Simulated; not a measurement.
## Run report: Eu, single-point calculation

- system: Eu (Im-3m, 1 atom in the cell)
- method: DFT, PBE, plane waves, PAW, no spin polarisation

The structure derives from an entry of the Crystallography Open Database. Figures and captions count atoms from 1; the log counts them from 0 in places.

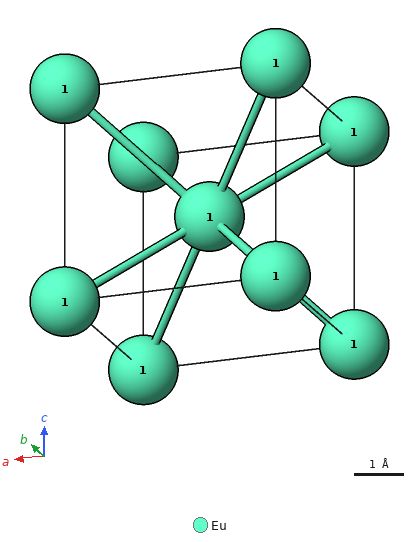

The input geometry (ball-and-stick view of the cell 2 times as large as that of the calculation, set on its symmetry axes, seen at an oblique angle; atoms are numbered from 1 in the order of the input).

Input
```yaml
crystal:
  lattice:
    - [-2.333306107, 2.333306107, 2.333306107]
    - [2.333306107, -2.333306107, 2.333306107]
    - [2.333306107, 2.333306107, -2.333306107]
  atoms:
    - { symbol: Eu, position: [0.0, 0.0, 0.0] }
kpoints:
  mp_grid: { grid: [10, 10, 10] }
scf:
  occupations: { method: fermi_dirac, width: 0.05 }
hamiltonian:
  xc: pbe
  pseudopotentials: { kind: paw }
output:
  forces: true
  stress: true
  eigenvalues: true
  write_density: true
  write_potential: true
  elf: true
  volumetric_format: npy
basis:
  ecutwfc: "400 eV"
```

Launched with:
```bash
dft run input.yaml --threads 1 --pin off --max-ram 3072MiB --backend cpu --events-out ev --progress --plain --runs-dir out
```

Log
```
Warning: basis.ecutwfc = 400 eV is below the records' recommended 420 eV, and the density's cutoff is lower with it unless basis.ecutrho_ratio is high enough to keep the records' density cutoff: compare with a run at a higher cutoff
band count auto-derived: 16 (N_el = 17.0; filled up to band 9; 13 by the electrons, moments and atoms)
Engine: dft, aarch64-unknown-linux-gnu
Pseudopotentials: kind: paw
Pseudopotential: Eu, paw, valence charge 17, recommended cutoff 420 eV (normal), Eu.paw
Functional definition: PBE
  parameter kappa = 0.804
  parameter beta = 0.06672455060314922
  exchange = pbe_x(kappa = kappa, mu = beta*pi^2/3)
  correlation = pbe_c(beta = beta)
Crystal: 1 atoms, lattice volume = 50.813 Å³
Basis set: ecut = 400 eV, 935 PW (Γ), exchange–correlation on 54×54×54 points (8 copies of the dense FFT grid, shifted against one another)
Bands: 16, of which v1, the nominal top of the filled ones, is band 9 counted from 1 (8 counted from 0)
Symmetry: 48 space group operations
Space group: Im-3m (ITA 229), of the structure as read, at distance tolerance 3.7e-5 Å
k-points: 47 of 1000
Non-local potential: Eu, projectors of the file, l = 0: 3, l = 1: 2, l = 2: 2, l = 3: 3
PAW form: soft (Blöchl's): semilocal exchange-correlation on the pseudo side does not see the compensation charge
PAW one-centre angular grid: Eu, 590 points (default); XC on 64 Gauss nodes
Initial density: superposition of atomic densities (neutral atoms: chi_scale 0, normalization atom), corrected by the library's trained network
Initial wavefunctions: pseudopotential atomic-orbital guess
Functional: x = pbe(κ = 0.804, μ = 0.2195149727645171), c = pbe(β = 0.06672455060314922)
SCF iter   1: F=—  HF=-8758.996648 eV  |F-HF|=—  |Δ(HF+E_count)|=         —  Δρ=6.87e-3  dr2=1.97e-2  ethr=1.77e-3  ⟨swp⟩=5.1  Hψ=3354  notcnv=0
preconditioner: auto → Kerker (q_TF=auto, 2.273 Å⁻¹)  [metal: Δε(μ)=0.002 eV  Ē_g=1.476 eV  σ=0.050 eV  W_gap=0.01  n_scr=12 (ndim 8)  ℏωp=15.6 eV  f_vac=0.000  D(μ)=55.49/eV (n_scr^D=2346)]
SCF iter   2: F=—  HF=-8758.998721 eV  |F-HF|=—  |Δ(HF+E_count)|=   2.07e-3  Δρ=4.56e-3  dr2=6.73e-3  ethr=1.16e-4  ⟨swp⟩=1.0  Hψ=1128  notcnv=0
SCF iter   3: F=—  HF=-8759.003183 eV  |F-HF|=—  |Δ(HF+E_count)|=   4.46e-3  Δρ=6.80e-3  dr2=4.37e-3  ethr=3.96e-5  ⟨swp⟩=1.0  Hψ=752  notcnv=0  recentre
SCF iter   4: F=—  HF=-8758.999841 eV  |F-HF|=—  |Δ(HF+E_count)|=   3.34e-3  Δρ=3.78e-3  dr2=3.95e-3  ethr=2.57e-5  ⟨swp⟩=1.0  Hψ=752  notcnv=0
SCF iter   5: F=—  HF=-8758.996865 eV  |F-HF|=—  |Δ(HF+E_count)|=   2.98e-3  Δρ=1.37e-3  dr2=1.85e-4  ethr=2.32e-5  ⟨swp⟩=1.0  Hψ=752  notcnv=0
SCF iter   6: F=—  HF=-8758.995573 eV  |F-HF|=—  |Δ(HF+E_count)|=   1.29e-3  Δρ=2.44e-4  dr2=2.26e-5  ethr=1.09e-6  ⟨swp⟩=2.7  Hψ=1202  notcnv=0
SCF iter   7: F=—  HF=-8758.995559 eV  |F-HF|=—  |Δ(HF+E_count)|=   1.45e-5  Δρ=4.62e-5  dr2=7.37e-7  ethr=1.33e-7  ⟨swp⟩=1.1  Hψ=766  notcnv=0
SCF iter   8: F=—  HF=-8758.995559 eV  |F-HF|=—  |Δ(HF+E_count)|=   7.37e-8  Δρ=1.54e-5  dr2=1.40e-7  ethr=4.34e-9  ⟨swp⟩=2.7  Hψ=1304  notcnv=0
SCF iter   9: F=-8758.995559 eV  HF=-8758.995559 eV  |F-HF|=1.57e-8  |Δ(HF+E_count)|=   1.04e-8  Δρ=6.72e-6  dr2=7.46e-9  ethr=5.88e-10  ⟨swp⟩=9.1  Hψ=4853  notcnv=0
SCF 1 converged in 9 iterations: F = -8758.995559 eV  dr2 = 7.46e-9
  greatest PAW one-centre occupation: 0.991 electrons in one spin orbital (limit 2), on the Eu atom at site 0 (counted from 0), in its partial waves of l = 0
Following the negative reading down, search 1: the free energy F (with its fill's electron-count term) along its direction. At the converged state itself: F - F(close) = +1.819e-12 eV
  point 1 (+, 4.0e-4 eV away): F - F(close) = -4.319e-5 eV
  point 2 (+, 1.6e-3 eV away): F - F(close) = -1.696e-4 eV
  point 3 (+, 6.4e-3 eV away): F - F(close) = -6.564e-4 eV
  point 4 (+, 2.6e-2 eV away): F - F(close) = -2.429e-3 eV
  point 5 (+, 1.0e-1 eV away): F - F(close) = -7.752e-3 eV
  point 6 (+, 4.1e-1 eV away): F - F(close) = -1.228e-2 eV
  point 7 (+, 1.6e0 eV away): F - F(close) = +5.026e-2 eV
  point 8 (-, 2.6e-2 eV away): F - F(close) = -2.930e-3 eV
  point 9 (-, 1.0e-1 eV away): F - F(close) = -1.171e-2 eV
  point 10 (-, 4.1e-1 eV away): F - F(close) = -3.920e-2 eV
  point 11 (-, 1.6e0 eV away): F - F(close) = -6.039e-2 eV
  point 12 (-, 6.6e0 eV away): F - F(close) = +9.361e-2 eV
Initial density: handed on by an earlier stage of this run
Initial wavefunctions: those handed on with the density
iter 1 solved again at ethr=2.00e-3 eV; its pass at ethr=3.10e-3 eV (dr2=3.40e-1 eV) is discarded
SCF iter   1: F=—  HF=-8759.079307 eV  |F-HF|=—  |Δ(HF+E_count)|=         —  Δρ=2.77e-2  dr2=3.41e-1  ethr=2.00e-3  ⟨swp⟩=1.0  Hψ=3967  notcnv=0
preconditioner: auto → Kerker (q_TF=auto, 2.273 Å⁻¹)  [metal: Δε(μ)=0.003 eV  Ē_g=1.522 eV  σ=0.050 eV  W_gap=0.02  n_scr=12 (ndim 8)  ℏωp=15.6 eV  f_vac=0.000  D(μ)=30.67/eV (n_scr^D=958)]
SCF iter   2: F=—  HF=-8759.065352 eV  |F-HF|=—  |Δ(HF+E_count)|=   1.40e-2  Δρ=1.39e-2  dr2=9.22e-2  ethr=2.00e-3  ⟨swp⟩=1.0  Hψ=752  notcnv=0
SCF iter   3: F=—  HF=-8759.061048 eV  |F-HF|=—  |Δ(HF+E_count)|=   4.30e-3  Δρ=2.93e-3  dr2=5.01e-3  ethr=5.42e-4  ⟨swp⟩=1.0  Hψ=754  notcnv=0
SCF iter   4: F=—  HF=-8759.060804 eV  |F-HF|=—  |Δ(HF+E_count)|=   2.43e-4  Δρ=3.27e-4  dr2=9.03e-5  ethr=2.94e-5  ⟨swp⟩=1.0  Hψ=752  notcnv=0
SCF iter   5: F=—  HF=-8759.060809 eV  |F-HF|=—  |Δ(HF+E_count)|=   5.11e-6  Δρ=1.40e-4  dr2=7.29e-6  ethr=5.31e-7  ⟨swp⟩=2.4  Hψ=1124  notcnv=0
SCF iter   6: F=—  HF=-8759.060810 eV  |F-HF|=—  |Δ(HF+E_count)|=   1.67e-7  Δρ=1.92e-5  dr2=9.18e-8  ethr=5.88e-10  ⟨swp⟩=8.0  Hψ=5024  notcnv=0
SCF iter   7: F=-8759.060810 eV  HF=-8759.060810 eV  |F-HF|=8.03e-9  |Δ(HF+E_count)|=   5.40e-8  Δρ=8.15e-6  dr2=1.88e-8  ethr=5.40e-10  ⟨swp⟩=8.1  Hψ=4213  notcnv=0
SCF 2 converged in 7 iterations: F = -8759.060810 eV  dr2 = 1.88e-8
The result is that of the SCF that stage 1 started: 0.065 eV lower in free energy than the state whose close was followed first; 9 iterations were spent on what was left
SCF converged after 7 iterations
Free energy (F): -8759.060810 eV
Harris-Foulkes:  -8759.060810 eV  (|F-HF|=8.03e-9)
Internal energy: -8758.818057 eV  (E = F + TS)
E sigma→0 (E₀):  -8758.939433 eV
Entropy (-TS):   -0.242753 eV (-242.753 meV/atom)
Fermi energy:    7.221053 eV
--- Per-component energies (eV) ---
  E_band       = -83.962596
  E_kinetic    = 353.389669
  E_local      = -2305.051757  (includes V_loc(G=0)·N_el)
  E_nonlocal   = 462.474311
  E_hartree    = 906.824114
  E_xc         = -177.386072
  E_vxc        = -202.822636  (∫ρ·V_xc dr)
  E_paw        = -6376.407130  (= ΣΔE_a)
  E_vpaw       = -205.604630  (= ΣTr[D̂ρ^β])
  E_aug_tail   = -0.000000  (compensation charges beyond the density's cutoff)
  E_ewald      = -1622.661190
  E_smearing   = -0.242753  (= −TS)
  E_closure    = -0.000000  (closes the sum)
  Σ components = -8759.060810   (vs F -8759.060810, Δ=0.00e0)
--- Forces (eV/Å), atoms counted from 1 ---
  atom   1  Eu     0.00000000    -0.00000000    -0.00000000
  max |Σ_I F_I| component: 1.15e-30 eV/Å
--- Stress (GPa, compression-positive) ---
       -4.583674       0.000000       0.000000
        0.000000      -4.583674      -0.000000
        0.000000       0.000000      -4.583674
  P = ⅓ Tr σ = -4.5837 GPa (-45.837 kbar)
--- Band table (eV; the first three rows and the last of 47) ---
  k-point 0: bands = ["-34.0337", "-12.8347", "-12.8347", "-12.8347", "3.4849", "7.0317", "7.0317", "7.0317", "7.3283", "7.3283", "7.3283", "7.5387", "9.1646", "9.1646", "9.1646", "10.6054"]
  k-point 1: bands = ["-34.0323", "-12.8584", "-12.8426", "-12.8347", "3.6747", "7.0314", "7.0344", "7.0375", "7.3193", "7.3241", "7.3248", "7.5220", "9.0327", "9.0964", "9.3671", "10.4310"]
  k-point 2: bands = ["-34.0285", "-12.9194", "-12.8630", "-12.8346", "4.2110", "7.0319", "7.0416", "7.0552", "7.2986", "7.3139", "7.3160", "7.4919", "8.7200", "8.7657", "9.9385", "10.3113"]
  k-point 46: bands = ["-34.0068", "-13.0079", "-13.0079", "-13.0079", "6.7623", "6.7623", "7.1716", "7.1716", "7.1716", "7.2349", "7.2349", "7.2349", "7.3735", "11.6063", "11.6063", "11.6063"]
```

File rho_z.tsv
```
# z_ang	rho[e/angstrom^3]
# format = dft-planar-average/11
# lattice	-2.333306107	2.333306107	2.333306107
# lattice	2.333306107	-2.333306107	2.333306107
# lattice	2.333306107	2.333306107	-2.333306107
# sites	1
# site	63	0.000000000	0.000000000	0.000000000
0.000000	9.464784e-1
0.149682	9.099791e-1
0.299363	8.046819e-1
0.449045	6.510138e-1
0.598727	4.867063e-1
0.748408	3.452092e-1
0.898090	2.388974e-1
1.047772	1.647304e-1
1.197453	1.160215e-1
1.347135	8.637302e-2
1.496817	6.956292e-2
1.646498	6.046155e-2
1.796180	5.581448e-2
1.945862	5.386661e-2
2.095543	5.386661e-2
2.245225	5.581448e-2
2.394907	6.046155e-2
2.544588	6.956292e-2
2.694270	8.637302e-2
2.843951	1.160215e-1
2.993633	1.647304e-1
3.143315	2.388974e-1
3.292996	3.452092e-1
3.442678	4.867063e-1
3.592360	6.510138e-1
3.742041	8.046819e-1
3.891723	9.099791e-1
```

File v_z.tsv
```
# z_ang	v_es[eV]	v_tot[eV]
# format = dft-planar-average/11
# xc	pbe
# density_cutoff_ev	1600
# datasets	Eu=:simpson_from_first_knot:soft
# lattice	-2.333306107	2.333306107	2.333306107
# lattice	2.333306107	-2.333306107	2.333306107
# lattice	2.333306107	2.333306107	-2.333306107
# sites	1
# site	63	0.000000000	0.000000000	0.000000000
0.000000	-2.569287e0	-1.262878e1
0.149682	-2.310582e0	-1.234484e1
0.299363	-1.584100e0	-1.151637e1
0.449045	-4.959972e-1	-1.020392e1
0.598727	8.453624e-1	-8.495573e0
0.748408	2.335354e0	-6.512678e0
0.898090	3.853360e0	-4.435280e0
1.047772	5.267662e0	-2.474435e0
1.197453	6.443617e0	-8.192148e-1
1.347135	7.331303e0	4.477759e-1
1.496817	7.982806e0	1.361355e0
1.646498	8.444675e0	1.978595e0
1.796180	8.742159e0	2.341357e0
1.945862	8.888170e0	2.493932e0
2.095543	8.888170e0	2.493932e0
2.245225	8.742159e0	2.341357e0
2.394907	8.444675e0	1.978595e0
2.544588	7.982806e0	1.361355e0
2.694270	7.331303e0	4.477759e-1
2.843951	6.443617e0	-8.192148e-1
2.993633	5.267662e0	-2.474435e0
3.143315	3.853360e0	-4.435280e0
3.292996	2.335354e0	-6.512678e0
3.442678	8.453624e-1	-8.495573e0
3.592360	-4.959972e-1	-1.020392e1
3.742041	-1.584100e0	-1.151637e1
3.891723	-2.310582e0	-1.234484e1
```

Summary

- outcome: converged
- space group (tolerance 0.01 Å): Im-3m (229)
- electrons treated: 17
- free energy: −8759.0608 eV
- Fermi energy: 7.221 eV
- pressure: −4.58 GPa
- largest force (length of the vector): under 0.001 eV/Å
- hardware: 1 thread of Arm Neoverse V1, 24 GiB of memory available, shared host
- wall time: 9.9 s
- peak memory: 0.33 GiB

Notes

Settings chosen away from the usual ones: basis.ecutwfc = "400 eV", magnetization = null. These settings are looser than, or depart from, a standard set-up, so the numbers are not reference values for this system. The program warns: the cutoff is below the recommended one; a screening estimate came out negative during mixing. The f shell of Eu is treated without spin polarisation, U or localised f states, so volume, moduli and energies can differ much from those of the real material.
